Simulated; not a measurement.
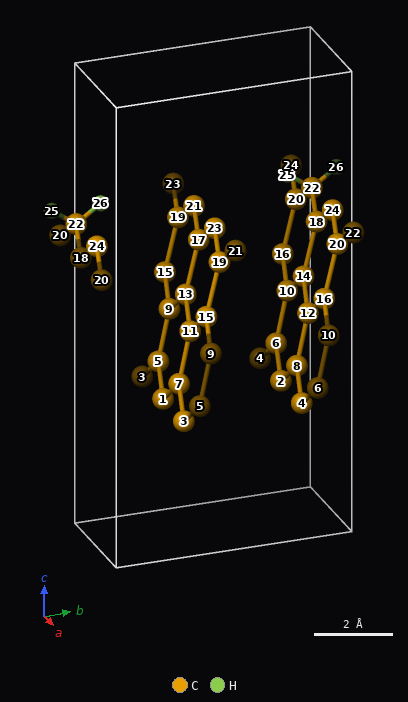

Figure 1. The input geometry (ball-and-stick view of the cell of the calculation, with the vacuum cut short, seen slightly off an axis; neighbours outside the cell are drawn fainter; atoms are numbered from 1 in the order of the input). An atom can appear more than once, as a periodic image.

# Single-point calculation, with input and output: C12H (part 1 of 2)

The run: single-point calculation of C12H (slab, 26 atoms in the cell). Method and program: DFT LDA, scalar-relativistic, plane waves, PAW, PAW set soft_1, no spin polarisation.

The structure derives from an entry of the Crystallography Open Database. Figures and captions count atoms from 1; the log counts them from 0 in places.

## The input
```yaml
crystal:
  lattice:
    - [4.889266328, 0.0, 0.0]
    - [-2.444633164, 6.7739291692, 0.0]
    - [0.0, 0.0, 22.7684096771]
  atoms:
    - { symbol: C, position: [0.4020794403, 0.3041588806, 0.175682011] }
    - { symbol: C, position: [0.4020794403, 0.8041588805, 0.175682011] }
    - { symbol: C, position: [0.9020794403, 0.3041588806, 0.175682011] }
    - { symbol: C, position: [0.9020794403, 0.8041588805, 0.175682011] }
    - { symbol: C, position: [0.1630408159, 0.3260816317, 0.2059829668] }
    - { symbol: C, position: [0.1630408159, 0.8260816317, 0.2059829668] }
    - { symbol: C, position: [0.6630408159, 0.3260816317, 0.2059829668] }
    - { symbol: C, position: [0.6630408159, 0.8260816317, 0.2059829668] }
    - { symbol: C, position: [0.1846395683, 0.3692791367, 0.2666259491] }
    - { symbol: C, position: [0.1846395683, 0.8692791367, 0.2666259491] }
    - { symbol: C, position: [0.6846395683, 0.3692791367, 0.2666259491] }
    - { symbol: C, position: [0.6846395683, 0.8692791367, 0.2666259491] }
    - { symbol: C, position: [0.4461625696, 0.3923265051, 0.2960492075] }
    - { symbol: C, position: [0.4461625696, 0.8923265051, 0.2960492075] }
    - { symbol: C, position: [0.9461625696, 0.3923265051, 0.2960492075] }
    - { symbol: C, position: [0.9461625696, 0.8923265051, 0.2960492075] }
    - { symbol: C, position: [0.4715644646, 0.4431294558, 0.359109959] }
    - { symbol: C, position: [0.4715644646, 0.9431294558, 0.359109959] }
    - { symbol: C, position: [0.9715644646, 0.4431294558, 0.359109959] }
    - { symbol: C, position: [0.9715644646, 0.9431294558, 0.359109959] }
    - { symbol: C, position: [0.2327030006, 0.4654044969, 0.3851129614] }
    - { symbol: C, position: [0.2327030006, 0.9654044969, 0.3851129614] }
    - { symbol: C, position: [0.7327030006, 0.4654044969, 0.3851129614] }
    - { symbol: C, position: [0.7327030006, 0.9654044969, 0.3851129614] }
    - { symbol: H, position: [0.2327030006, 0.861607423, 0.4048771876] }
    - { symbol: H, position: [0.2327030006, 1.0692015708, 0.4048771876] }
basis:
  ecutwfc: 420
kpoints:
  mp_grid: { grid: [6, 4, 1] }
hamiltonian:
  xc: lda
  pseudopotentials: { kind: paw, paw: { folder: soft_1 } }
scf:
  occupations: { method: gaussian, width: 0.05 }
output:
  forces: true
  eigenvalues: true
  write_density: true
  write_potential: true
  elf: true
  volumetric_format: npy
efield:
  axis: 3
  dipole_correction: true
  ramp_width: 0.04
```

Run as:
```bash
dft run input.yaml --threads 2 --pin off --max-ram 6144MiB --backend cpu --events-out ev --progress --plain --runs-dir out
```

## What the program printed
```
Warning: [file] the record states the generating functional pbe (its physics header spells it `PBE`), which answers neither for hamiltonian.xc's functional nor for the lda family's — results may be inconsistent (PPs are generated against a specific XC)
Warning: [file] the record states the generating functional pbe (its physics header spells it `PBE`), which answers neither for hamiltonian.xc's functional nor for the lda family's — results may be inconsistent (PPs are generated against a specific XC)
Engine: dft, aarch64-unknown-linux-gnu
Pseudopotentials: kind: paw
Pseudopotential: C, paw, valence charge 4, recommended cutoff 420 eV (normal), [file]
Pseudopotential: H, paw, valence charge 1, recommended cutoff 420 eV (normal), [file]
Functional definition: SPW92
  exchange = slater_x
  correlation = pw_c
Crystal: 26 atoms, lattice volume = 754.079 Å³
Basis set: ecut = 420 eV, 14683 PW (Γ)
Bands: 75, of which v1, the nominal top of the filled ones, is band 49 counted from 1 (48 counted from 0)
Symmetry: 1 space group operations
Space group: P1 (ITA 1), of the structure as read, at distance tolerance 9.1e-5 Å
k-points: 14 of 24 (time reversal used)
Non-local potential: C, projectors of the file, l = 0: 2, l = 1: 2, l = 2: 1
Non-local potential: H, projectors of the file, l = 0: 2, l = 1: 1
PAW form: soft (Blöchl's): semilocal exchange-correlation on the pseudo side does not see the compensation charge
PAW frozen core: C, regenerated for the run's functional, and the local potential with it (the file was generated under x = pbe(κ = 0.804, μ = 0.2195149727645171), c = pbe(β = 0.06672455060314922))
PAW one-centre angular grid: C, 110 points (default); XC on 64 Gauss nodes
PAW one-centre angular grid: H, 110 points (default); XC on 64 Gauss nodes
Initial wavefunctions: pseudopotential atomic-orbital guess
Functional: x = slater, c = lda
SCF iter   1: F=—  HF=-5851.027366 eV  |F-HF|=—  |Δ(HF+E_count)|=         —  Δρ=7.61e-2  dr2=4.03e1  ethr=3.10e-3  p=0.000 e·Å  D=9.82e-7 V/Å  ΔV_dip=-0.00 eV  dr2_dipole=2.10e-1  V_vac-E_F(+/−)=8.87/8.87 eV  ⟨swp⟩=7.9  Hψ=5743  notcnv=0  defer=185
efield: sawtooth ramp at fractional position 0.7703 (placed from the atoms, in the widest stretch of the axis that holds none; the zero of the levels goes with the place), width 0.0400; the density the first Hamiltonian is built on has a dipole p = 0.000 e·Å; the dipole correction subtracts the counter field D = 9.82e-7 V/Å, which shifts the + side's vacuum level by -0.00 eV against the − side's; the planar-averaged density in the ramp window peaks in size at 1.4e-6 e/Å³
preconditioner: auto → LDOS  [metal: Δε(μ)=0.006 eV  Ē_g=14.939 eV  σ=0.050 eV  W_gap=0.07  n_scr=98 (ndim 8)  ℏωp=13.4 eV  f_vac=0.634  D(μ)=18.03/eV (n_scr^D=126)  β→1.0]
SCF iter   2: F=—  HF=-5836.742992 eV  |F-HF|=—  |Δ(HF+E_count)|=    1.43e1  Δρ=3.23e-2  dr2=1.69e1  ethr=3.10e-3  p=0.223 e·Å  D=5.35e-2 V/Å  ΔV_dip=-1.22 eV  dr2_dipole=3.33e-1  V_vac-E_F(+/−)=7.02/8.24 eV  ⟨swp⟩=3.7  Hψ=2800  notcnv=0  defer=265
SCF iter   3: F=—  HF=-5834.673932 eV  |F-HF|=—  |Δ(HF+E_count)|=    2.07e0  Δρ=1.54e-2  dr2=4.99e0  ethr=3.10e-3  p=0.238 e·Å  D=5.70e-2 V/Å  ΔV_dip=-1.30 eV  dr2_dipole=3.72e-1  V_vac-E_F(+/−)=6.59/7.89 eV  ⟨swp⟩=2.2  Hψ=2072  notcnv=0  defer=254
SCF iter   4: F=—  HF=-5834.394145 eV  |F-HF|=—  |Δ(HF+E_count)|=   2.80e-1  Δρ=7.13e-3  dr2=1.46e0  ethr=3.10e-3  p=0.207 e·Å  D=4.97e-2 V/Å  ΔV_dip=-1.13 eV  dr2_dipole=2.43e-1  V_vac-E_F(+/−)=6.43/7.56 eV  ⟨swp⟩=1.8  Hψ=940  notcnv=0  defer=254
SCF iter   5: F=—  HF=-5834.317244 eV  |F-HF|=—  |Δ(HF+E_count)|=   7.69e-2  Δρ=3.86e-3  dr2=3.97e-1  ethr=1.49e-3  p=0.222 e·Å  D=5.32e-2 V/Å  ΔV_dip=-1.21 eV  dr2_dipole=5.29e-2  V_vac-E_F(+/−)=6.20/7.41 eV  ⟨swp⟩=1.0  Hψ=1127  notcnv=0  defer=254
SCF iter   6: F=—  HF=-5834.291718 eV  |F-HF|=—  |Δ(HF+E_count)|=   2.55e-2  Δρ=2.78e-3  dr2=1.33e-1  ethr=4.05e-4  p=0.216 e·Å  D=5.18e-2 V/Å  ΔV_dip=-1.18 eV  dr2_dipole=6.46e-5  V_vac-E_F(+/−)=6.07/7.25 eV  ⟨swp⟩=2.0  Hψ=849  notcnv=0  defer=259
SCF iter   7: F=—  HF=-5834.277683 eV  |F-HF|=—  |Δ(HF+E_count)|=   1.40e-2  Δρ=1.32e-3  dr2=3.53e-2  ethr=1.36e-4  p=0.212 e·Å  D=5.10e-2 V/Å  ΔV_dip=-1.16 eV  dr2_dipole=3.37e-3  V_vac-E_F(+/−)=5.96/7.12 eV  ⟨swp⟩=2.4  Hψ=1248  notcnv=0  defer=259
SCF iter   8: F=—  HF=-5834.275402 eV  |F-HF|=—  |Δ(HF+E_count)|=   2.28e-3  Δρ=9.02e-4  dr2=2.11e-2  ethr=3.61e-5  p=0.212 e·Å  D=5.08e-2 V/Å  ΔV_dip=-1.16 eV  dr2_dipole=4.35e-3  V_vac-E_F(+/−)=5.91/7.07 eV  ⟨swp⟩=1.6  Hψ=990  notcnv=0  defer=259
SCF iter   9: F=—  HF=-5834.274779 eV  |F-HF|=—  |Δ(HF+E_count)|=   6.23e-4  Δρ=3.03e-4  dr2=1.55e-3  ethr=2.15e-5  p=0.212 e·Å  D=5.09e-2 V/Å  ΔV_dip=-1.16 eV  dr2_dipole=6.38e-5  V_vac-E_F(+/−)=5.90/7.06 eV  ⟨swp⟩=1.0  Hψ=821  notcnv=0  defer=259
SCF iter  10: F=—  HF=-5834.274784 eV  |F-HF|=—  |Δ(HF+E_count)|=   4.60e-6  Δρ=1.50e-4  dr2=3.02e-4  ethr=1.58e-6  p=0.211 e·Å  D=5.07e-2 V/Å  ΔV_dip=-1.15 eV  dr2_dipole=7.37e-6  V_vac-E_F(+/−)=5.91/7.06 eV  ⟨swp⟩=1.1  Hψ=792  notcnv=0  defer=259
SCF iter  11: F=—  HF=-5834.274787 eV  |F-HF|=—  |Δ(HF+E_count)|=   3.02e-6  Δρ=5.90e-5  dr2=3.63e-5  ethr=3.09e-7  p=0.210 e·Å  D=5.05e-2 V/Å  ΔV_dip=-1.15 eV  dr2_dipole=6.96e-7  V_vac-E_F(+/−)=5.92/7.07 eV  ⟨swp⟩=2.3  Hψ=1064  notcnv=0  defer=259
SCF iter  12: F=—  HF=-5834.275007 eV  |F-HF|=—  |Δ(HF+E_count)|=   2.20e-4  Δρ=2.09e-5  dr2=4.58e-6  ethr=3.70e-8  p=0.210 e·Å  D=5.04e-2 V/Å  ΔV_dip=-1.15 eV  dr2_dipole=7.21e-10  V_vac-E_F(+/−)=5.92/7.07 eV  ⟨swp⟩=2.6  Hψ=1351  notcnv=0  defer=260
SCF iter  13: F=—  HF=-5834.275013 eV  |F-HF|=—  |Δ(HF+E_count)|=   6.17e-6  Δρ=1.40e-5  dr2=3.11e-6  ethr=4.67e-9  p=0.210 e·Å  D=5.04e-2 V/Å  ΔV_dip=-1.15 eV  dr2_dipole=4.45e-7  V_vac-E_F(+/−)=5.92/7.07 eV  ⟨swp⟩=2.5  Hψ=1292  notcnv=0  defer=260
SCF iter  14: F=—  HF=-5834.275015 eV  |F-HF|=—  |Δ(HF+E_count)|=   1.28e-6  Δρ=8.16e-6  dr2=9.52e-7  ethr=3.17e-9  p=0.210 e·Å  D=5.04e-2 V/Å  ΔV_dip=-1.15 eV  dr2_dipole=8.45e-8  V_vac-E_F(+/−)=5.92/7.07 eV  ⟨swp⟩=1.3  Hψ=794  notcnv=0  defer=260
SCF iter  15: F=-5834.275015 eV  HF=-5834.275015 eV  |F-HF|=3.11e-8  |Δ(HF+E_count)|=   1.38e-7  Δρ=2.57e-6  dr2=8.75e-8  ethr=1.02e-10  p=0.210 e·Å  D=5.04e-2 V/Å  ΔV_dip=-1.15 eV  dr2_dipole=6.00e-9  V_vac-E_F(+/−)=5.92/7.07 eV  ⟨swp⟩=34.4  Hψ=13240  notcnv=0
SCF 1 converged in 15 iterations: F = -5834.275015 eV  dr2 = 8.75e-8
  greatest PAW one-centre occupation: 0.731 electrons in one spin orbital (limit 2), on the C atom at site 21 (counted from 0), in its partial waves of l = 0
```

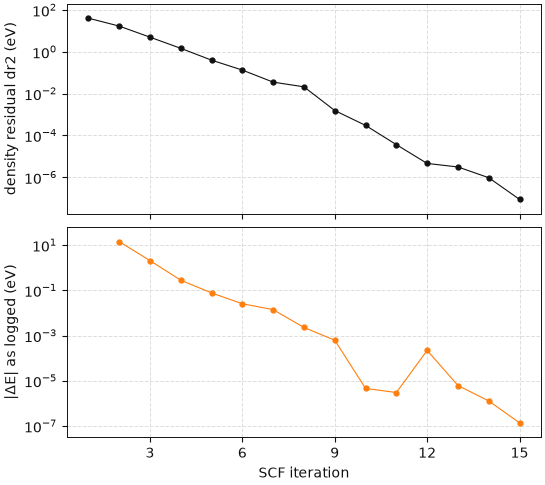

Figure 2. Convergence of the self-consistent field: density residual dr2 and size of the energy change against the SCF iteration. The residual falls at every step.

```
WARN: The output density's exchange-correlation potential varies sharply where the density is thin. Do not read a vacuum level from v_tot or v_xc, or from such a field of the output density. On a cell that repeats whose density bears no net charge and no dipole along the vacuum's axis use v_es (v_loc + v_h of the components); under efield.dipole_correction with no amplitude use v_es + v_field, which holds any external_charges[].barrier, or the levels of the report's work_function block, which leave it out; under a non-zero efield.amplitude the vacuum is tilted and has no level; on a cell that repeats and bears such a dipole with no correction it is tilted too, and efield.dipole_correction with no amplitude gives each side of its ramp a level where efield: is served; in a cell that repeats whose density bears a net charge (total_charge, or a fill off its count) it is curved and has none; of a slab under crystal.periodic whose density bears no net charge use v_es, which has a level on each side, short of where the two are joined; of another it falls or rises all the way out and has none; of a slab beside external_charges read slab_vacuum_level instead, which it has where they leave it neutral. The grid or the basis barely resolves most such structure, and the values can differ between equally converged runs; as a rule a tighter scf.convergence.dr2_threshold does not remove it. Where the density itself ripples (under the LDA too) a higher basis.ecutwfc lessens it. The files hold the spikes' plane waves up to the density's cutoff. Files: v_tot_of_output_density and the like, and their columns of v_z.tsv (output.write_potential); v_xc_of_output_density and the like, and their columns of v_comp_z.tsv (output.write_potential_components). Measured: with its Gaussian average of σ = 0.25 Å subtracted twice, the exchange-correlation potential is over 0.1 eV at 415 of the grid points where the equally averaged density (valence and model cores) is under 1e-3 e/Å³, and 0.383 eV at the most among them, at an averaged density of 3.2e-5 e/Å³. The input density's (outcome.potential() and, of a run that writes arrays, v_tot and v_xc) is over 0.1 eV, so measured, at 431 points of its own thin density, 0.382 eV at the most. See output.write_potential in the manual, Limitations
SCF converged after 15 iterations
Free energy (F): -5834.275015 eV
Harris-Foulkes:  -5834.275015 eV  (|F-HF|=3.11e-8)
Internal energy: -5834.254114 eV  (E = F + TS)
E sigma→0 (E₀):  -5834.264564 eV
Entropy (-TS):   -0.020901 eV (-0.804 meV/atom)
Fermi energy:    -2.815819 eV
Dipole field:    D = 0.050385 V/Å  (p = 0.209968 e·Å, saw-weighted, corrected)
Work function:   Φ+ = 5.9236 eV   Φ− = 7.0708 eV
Levels:          The Fermi level and band energies are counted from a zero that moves with the ramp; work functions are not
--- Per-component energies (eV) ---
  E_band       = -1091.223793
  E_kinetic    = 2139.766992
  E_local      = -56135.683429  (includes V_loc(G=0)·N_el)
  E_nonlocal   = 604.370765
  E_hartree    = 26949.158630
  E_xc         = -1123.283206
  E_vxc        = -1389.277599  (∫ρ·V_xc dr)
  E_paw        = -2223.973451  (= ΣΔE_a)
  E_vpaw       = -209.415213  (= ΣTr[D̂ρ^β])
  E_aug_tail   = -0.002648  (compensation charges beyond the density's cutoff)
  E_efield     = 0.005290  (sawtooth field / dipole correction)
  E_vefield    = 0.722562  (∫n·V_field dr)
  E_ewald      = 23953.878966
  E_core_change = 1.507979  (= ΣΔE_core)
  E_smearing   = -0.020901  (= −TS)
  E_closure    = 0.000000  (closes the sum)
  Σ components = -5834.275015   (vs F -5834.275015, Δ=0.00e0)
```

Run time: the LDA single point behind this (26 atoms in its input) needed 1.9 min of wall time on 2 threads of Arm Neoverse N1, with a peak memory of 1.2 GiB. The host was shared with other jobs. The program was a development build.
